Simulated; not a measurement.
## Single-point calculation of GeSb$_{2}$Te$_{4}$

GeSb$_{2}$Te$_{4}$ (R-3m, 7 atoms in the cell), computed with DFT PBEsol, scalar-relativistic, plane waves, PAW, PAW set soft_1, no spin polarisation.

The structure derives from a Materials Project entry.

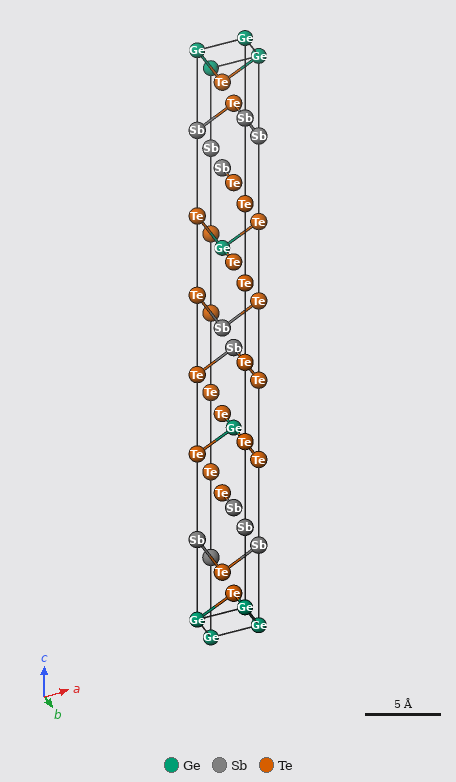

Figure 1. The input geometry (ball-and-stick view of the cell 3 times as large as that of the calculation, set on its symmetry axes, seen at an oblique angle).

## Input
```yaml
crystal:
  lattice:
    - [2.1592890373, 1.246666107, 13.2280394098]
    - [-2.1592890373, 1.246666107, 13.2280394098]
    - [0.0, -2.4933322139, 13.2280394098]
  atoms:
    - { symbol: Ge, position: [0.0, 0.0, 0.0] }
    - { symbol: Sb, position: [0.140589, 0.140589, 0.140589] }
    - { symbol: Sb, position: [0.859411, 0.859411, 0.859411] }
    - { symbol: Te, position: [0.430317, 0.430317, 0.430317] }
    - { symbol: Te, position: [0.569683, 0.569683, 0.569683] }
    - { symbol: Te, position: [0.291028, 0.291028, 0.291028] }
    - { symbol: Te, position: [0.708972, 0.708972, 0.708972] }
basis:
  ecutwfc: 420
kpoints:
  mp_grid: { grid: [6, 6, 6] }
hamiltonian:
  xc: pbesol
  pseudopotentials: { kind: paw, paw: { folder: soft_1 } }
scf:
  occupations: { method: gaussian, width: 0.1 }
output:
  forces: true
  stress: true
  eigenvalues: true
```

Command:
```bash
dft run input.yaml --threads 4 --pin off --max-ram 8192MiB --backend cpu --events-out ev --progress --plain --runs-dir out
```

## Output
```
Warning: [file] the record states the generating functional pbe (its physics header spells it `PBE`), which answers neither for hamiltonian.xc's functional nor for the pbesol family's — results may be inconsistent (PPs are generated against a specific XC)
Warning: [file] the record states the generating functional pbe (its physics header spells it `PBE`), which answers neither for hamiltonian.xc's functional nor for the pbesol family's — results may be inconsistent (PPs are generated against a specific XC)
Warning: [file] the record states the generating functional pbe (its physics header spells it `PBE`), which answers neither for hamiltonian.xc's functional nor for the pbesol family's — results may be inconsistent (PPs are generated against a specific XC)
basis.fft_grid_basis auto: the FFT boxes are laid along the combinations [[1, 0, -1], [0, 1, -1], [0, 0, 1]] of the cell's own vectors, 4.319, 4.319 and 13.461 Å long. The dense box has 30×30×90 points. Along the cell's own vectors, as sized, it would have 90×90×90, 9.00 times as many. Of the 12 symmetry operations that the crystal satisfies within crystal.symmetry.tolerance (time reversal apart; of a slab, those that keep its plane) the dense box along the cell's own vectors carries 12, and the one as laid loses 8 of those. basis.fft_grid_basis: typed keeps the cell's own vectors: state it where this run's energies or levels are differenced outside the engine with another run's, or held beside a run that keeps those vectors.
Engine: dft, aarch64-unknown-linux-gnu
Pseudopotentials: kind: paw
Pseudopotential: Ge, paw, valence charge 14, recommended cutoff 420 eV (normal), [file]
Pseudopotential: Sb, paw, valence charge 15, recommended cutoff 420 eV (normal), [file]
Pseudopotential: Te, paw, valence charge 16, recommended cutoff 420 eV (normal), [file]
Functional definition: PBEsol
  exchange = pbesol_x
  correlation = pbesol_c
Crystal: 7 atoms, lattice volume = 213.652 Å³
Basis set: ecut = 420 eV, 4191 PW (Γ), FFT grids on a1−a3, a2−a3, a3, exchange–correlation on 60×60×180 points (8 copies of the dense FFT grid, shifted against one another)
Bands: 65, of which v1, the nominal top of the filled ones, is band 54 counted from 1 (53 counted from 0)
Symmetry: 12 space group operations
Space group: R-3m (ITA 166), of the structure as read, at distance tolerance 6.0e-5 Å
k-points: 32 of 216
Non-local potential: Ge, projectors of the file, l = 0: 2, l = 1: 2, l = 2: 3, l = 3: 1
Non-local potential: Sb, projectors of the file, l = 0: 2, l = 1: 2, l = 2: 2, l = 3: 1
Non-local potential: Te, projectors of the file, l = 0: 2, l = 1: 2, l = 2: 2, l = 3: 1
PAW form: soft (Blöchl's): semilocal exchange-correlation on the pseudo side does not see the compensation charge
PAW frozen core: Ge, regenerated for the run's functional, and the local potential with it (the file was generated under x = pbe(κ = 0.804, μ = 0.2195149727645171), c = pbe(β = 0.06672455060314922))
PAW frozen core: Sb, regenerated for the run's functional, and the local potential with it (the file was generated under x = pbe(κ = 0.804, μ = 0.2195149727645171), c = pbe(β = 0.06672455060314922))
PAW frozen core: Te, regenerated for the run's functional, and the local potential with it (the file was generated under x = pbe(κ = 0.804, μ = 0.2195149727645171), c = pbe(β = 0.06672455060314922))
PAW one-centre angular grid: Ge, 590 points (default); XC on 64 Gauss nodes
PAW one-centre angular grid: Sb, 590 points (default); XC on 64 Gauss nodes
PAW one-centre angular grid: Te, 590 points (default); XC on 64 Gauss nodes
Initial density: superposition of atomic densities (chi_scale 0.1, normalization cell, long waves kept (reshape's long-wave potential 0.04 eV rms))
Initial wavefunctions: pseudopotential atomic-orbital guess
Functional: x = pbesol(κ = 0.804, μ = 0.12345679012345678), c = pbesol(β = 0.046)
SCF iter   1: F=—  HF=-44676.487974 eV  |F-HF|=—  |Δ(HF+E_count)|=         —  Δρ=1.50e-2  dr2=2.71e0  ethr=3.10e-3  ⟨swp⟩=9.6  Hψ=8737  notcnv=0  defer=3
preconditioner: auto → Resta (q_TF=auto, 2.435 Å⁻¹)  ε∞=4.7  [insulator: Δε(μ)=0.129 eV  Ē_g=8.175 eV  σ=0.100 eV  W_gap=0.51  n_scr=58 (ndim 8)  ℏωp=15.7 eV  f_vac=0.001  D(μ)=0.96/eV (n_scr^D=2)  ε∞_Penn≈4.7]
SCF iter   2: F=—  HF=-44676.237784 eV  |F-HF|=—  |Δ(HF+E_count)|=   2.50e-1  Δρ=8.11e-3  dr2=2.73e-1  ethr=2.51e-3  ⟨swp⟩=2.5  Hψ=2605  notcnv=0  defer=87
preconditioner: auto → Kerker (q_TF=auto, 2.435 Å⁻¹)  [metal: Δε(μ)=0.019 eV  Ē_g=8.177 eV  σ=0.100 eV  W_gap=0.11  n_scr=58 (ndim 8)  ℏωp=15.7 eV  f_vac=0.002  D(μ)=1.96/eV (n_scr^D=4)]
SCF iter   3: F=—  HF=-44676.206195 eV  |F-HF|=—  |Δ(HF+E_count)|=   3.16e-2  Δρ=4.17e-3  dr2=9.84e-2  ethr=2.53e-4  ⟨swp⟩=1.7  Hψ=2059  notcnv=0  defer=98
SCF iter   4: F=—  HF=-44676.195845 eV  |F-HF|=—  |Δ(HF+E_count)|=   1.04e-2  Δρ=9.66e-4  dr2=5.61e-3  ethr=9.11e-5  ⟨swp⟩=2.0  Hψ=2224  notcnv=0  defer=98
SCF iter   5: F=—  HF=-44676.194738 eV  |F-HF|=—  |Δ(HF+E_count)|=   1.11e-3  Δρ=3.88e-4  dr2=8.94e-4  ethr=5.19e-6  ⟨swp⟩=2.0  Hψ=2746  notcnv=0  defer=98
SCF iter   6: F=—  HF=-44676.194704 eV  |F-HF|=—  |Δ(HF+E_count)|=   3.37e-5  Δρ=1.87e-4  dr2=3.13e-4  ethr=8.27e-7  ⟨swp⟩=2.0  Hψ=2752  notcnv=0  defer=98
SCF iter   7: F=—  HF=-44676.194705 eV  |F-HF|=—  |Δ(HF+E_count)|=   9.91e-7  Δρ=5.45e-5  dr2=2.02e-5  ethr=2.90e-7  ⟨swp⟩=2.0  Hψ=2341  notcnv=0  defer=98
SCF iter   8: F=—  HF=-44676.194587 eV  |F-HF|=—  |Δ(HF+E_count)|=   1.18e-4  Δρ=1.95e-5  dr2=3.40e-6  ethr=1.87e-8  ⟨swp⟩=2.0  Hψ=2917  notcnv=0  defer=98
SCF iter   9: F=—  HF=-44676.194587 eV  |F-HF|=—  |Δ(HF+E_count)|=   5.68e-9  Δρ=7.49e-6  dr2=8.40e-7  ethr=3.15e-9  ⟨swp⟩=2.0  Hψ=2865  notcnv=0  defer=98
SCF iter  10: F=-44676.194587 eV  HF=-44676.194587 eV  |F-HF|=4.18e-8  |Δ(HF+E_count)|=   2.86e-9  Δρ=3.48e-6  dr2=7.71e-8  ethr=9.26e-11  ⟨swp⟩=12.3  Hψ=10096  notcnv=0
SCF 1 converged in 10 iterations: F = -44676.194587 eV  dr2 = 7.71e-8
  greatest PAW one-centre occupation: 0.998 electrons in one spin orbital (limit 2), on the Ge atom at site 0 (counted from 0), in its partial waves of l = 2
```

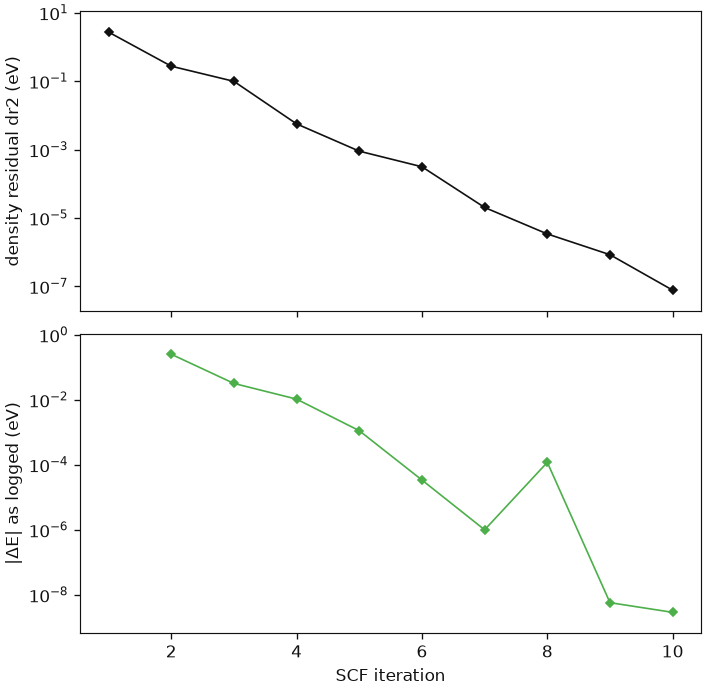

Figure 2. Convergence of the self-consistent field: density residual dr2 and size of the energy change against the SCF iteration. The residual falls at every step.

```
SCF converged after 10 iterations
Free energy (F): -44676.194587 eV
Harris-Foulkes:  -44676.194587 eV  (|F-HF|=4.18e-8)
Internal energy: -44676.183918 eV  (E = F + TS)
E sigma→0 (E₀):  -44676.189252 eV
Entropy (-TS):   -0.010669 eV (-1.524 meV/atom)
Fermi energy:    9.323707 eV
--- Per-component energies (eV) ---
  E_band       = -1516.922671
  E_kinetic    = 1101.871245
  E_local      = -11621.756852  (includes V_loc(G=0)·N_el)
  E_nonlocal   = 1264.089703
  E_hartree    = 5478.484078
  E_xc         = -754.051879
  E_vxc        = -654.258134  (∫ρ·V_xc dr)
  E_paw        = -29266.551292  (= ΣΔE_a)
  E_vpaw       = -2563.840482  (= ΣTr[D̂ρ^β])
  E_aug_tail   = 0.000613  (compensation charges beyond the density's cutoff)
  E_ewald      = -10881.350427
  E_core_change = 3.080893  (= ΣΔE_core)
  E_smearing   = -0.010669  (= −TS)
  E_closure    = -0.000000  (closes the sum)
  Σ components = -44676.194587   (vs F -44676.194587, Δ=0.00e0)
--- Forces (eV/Å), atoms counted from 1 ---
  atom   1  Ge     0.00000000     0.00000000    -0.00000000
  atom   2  Sb     0.00000000    -0.00000000    -0.02007070
  atom   3  Sb     0.00000000     0.00000000     0.02007070
  atom   4  Te     0.00000000    -0.00000000    -0.01007483
  atom   5  Te     0.00000000     0.00000000     0.01007483
  atom   6  Te     0.00000000     0.00000000     0.10003196
  atom   7  Te     0.00000000    -0.00000000    -0.10003196
  max |Σ_I F_I| component: 2.31e-18 eV/Å
--- Stress (GPa, compression-positive) ---
       -2.530928       0.000000      -0.000000
        0.000000      -2.530928      -0.000000
       -0.000000      -0.000000      -2.747750
  P = ⅓ Tr σ = -2.6032 GPa (-26.032 kbar)
--- Band table (eV; the first three rows and the last of 32) ---
  k-point 0: bands = ["-28.2007", "-28.2007", "-28.1980", "-28.1980", "-28.1980", "-28.1980", "-28.1969", "-28.1969", "-28.1969", "-28.1969", "-27.3289", "-27.3287", "-27.3232", "-27.3232", "-27.3223", "-27.3223", "-27.3050", "-27.3050", "-27.3050", "-27.3050", "-19.9898", "-19.9898", "-19.9606", "-19.9606", "-19.9599", "-19.9334", "-19.9334", "-19.9295", "-19.9108", "-19.9108", "-15.3245", "-15.3245", "-15.3207", "-15.3190", "-15.3190", "-3.9727", "-3.5953", "-2.6996", "-1.4046", "-0.3914", "2.2421", "2.8286", "6.8946", "7.0459", "7.0459", "7.1126", "7.1126", "7.1614", "8.0927", "8.0927", "8.2532", "8.2532", "8.3793", "9.1565", "9.4073", "9.4073", "9.9857", "10.4918", "10.4918", "10.7044", "11.6248", "11.8359", "11.8359", "13.7897", "14.0113"]
  k-point 1: bands = ["-28.2005", "-28.2005", "-28.1981", "-28.1980", "-28.1980", "-28.1980", "-28.1969", "-28.1969", "-28.1966", "-28.1966", "-27.3288", "-27.3285", "-27.3233", "-27.3232", "-27.3225", "-27.3222", "-27.3050", "-27.3049", "-27.3047", "-27.3046", "-19.9892", "-19.9862", "-19.9610", "-19.9580", "-19.9569", "-19.9346", "-19.9342", "-19.9307", "-19.9154", "-19.9108", "-15.3251", "-15.3243", "-15.3204", "-15.3190", "-15.3187", "-3.7375", "-3.3902", "-2.4788", "-1.3149", "-0.3190", "1.8815", "2.5321", "5.5146", "6.0029", "6.2682", "6.4860", "6.7151", "7.0005", "7.2332", "7.7000", "7.9550", "8.5206", "8.8702", "9.2274", "9.4508", "9.7947", "9.8911", "11.2853", "11.3285", "11.7265", "11.8938", "11.9137", "12.6754", "13.0463", "14.0326"]
  k-point 2: bands = ["-28.2002", "-28.2002", "-28.1982", "-28.1982", "-28.1980", "-28.1980", "-28.1967", "-28.1967", "-28.1959", "-28.1959", "-27.3284", "-27.3283", "-27.3236", "-27.3234", "-27.3228", "-27.3222", "-27.3050", "-27.3049", "-27.3040", "-27.3039", "-19.9881", "-19.9768", "-19.9619", "-19.9517", "-19.9494", "-19.9401", "-19.9381", "-19.9318", "-19.9258", "-19.9109", "-15.3264", "-15.3241", "-15.3201", "-15.3189", "-15.3180", "-3.0949", "-2.8466", "-1.9352", "-1.2109", "-0.3534", "0.9437", "1.8704", "4.2554", "4.6154", "5.5994", "5.8540", "6.0919", "6.1083", "6.9223", "7.3444", "7.4316", "8.0284", "8.0609", "8.2111", "9.9826", "10.3619", "10.8757", "11.4272", "11.4439", "12.0069", "12.2554", "12.9272", "12.9327", "13.3708", "14.3068"]
  k-point 31: bands = ["-28.2007", "-28.2007", "-28.1980", "-28.1980", "-28.1980", "-28.1980", "-28.1969", "-28.1969", "-28.1969", "-28.1969", "-27.3289", "-27.3287", "-27.3232", "-27.3232", "-27.3223", "-27.3223", "-27.3050", "-27.3050", "-27.3050", "-27.3050", "-19.9898", "-19.9898", "-19.9606", "-19.9606", "-19.9599", "-19.9334", "-19.9334", "-19.9295", "-19.9108", "-19.9108", "-15.3245", "-15.3245", "-15.3207", "-15.3190", "-15.3190", "-3.8911", "-3.7503", "-2.4129", "-1.8355", "0.0131", "1.6946", "3.2681", "6.4921", "7.0534", "7.0534", "7.1054", "7.1054", "7.6161", "7.9879", "7.9879", "8.1829", "8.4680", "8.4680", "9.1566", "9.1566", "9.5074", "9.5460", "10.8801", "10.8801", "11.0997", "11.3656", "11.5218", "11.5218", "13.7187", "14.3854"]
```

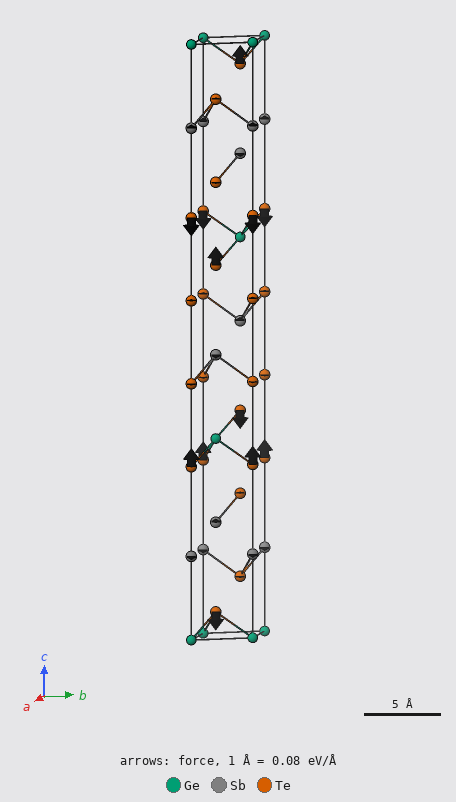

Figure 3. Forces on the atoms as black arrows (ball-and-stick view of the cell 3 times as large as that of the calculation, set on its symmetry axes, seen slightly off an axis). The largest act on Te6, Te7 (0.10 eV/Å). Atoms are counted from 1 in the order of the input and aren't labelled in the picture. The geometry is not a stationary point of this energy.

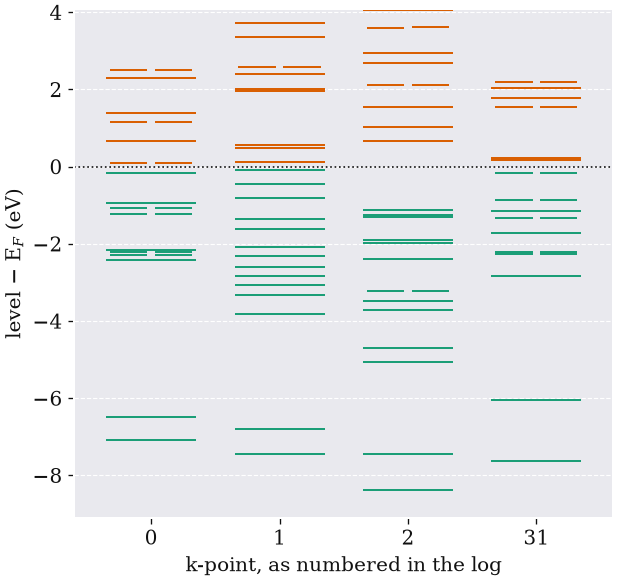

Figure 4. Kohn–Sham levels near the Fermi level (dotted) at the few k-points that the log prints; levels within 0.02 eV of each other stand side by side. The system is metallic on the full mesh.

## Results in brief

| quantity | value |
| --- | --- |
| outcome | converged |
| space group (tolerance 0.01 Å) | R-3m (166) |
| electrons treated | 108 |
| free energy | −44676.1946 eV |
| Fermi energy | 9.324 eV |
| gap on the k-point mesh | none (metallic) |
| pressure | −2.60 GPa |
| largest force (length of the vector) | 0.100 eV/Å |
| hardware | 4 threads of Arm Neoverse V2, 24 GiB of memory available, shared host |
| wall time | 6.4 s (CPU time 24 s) |
| peak memory | 0.76 GiB |

The program warns: the PAW datasets were made with another functional.
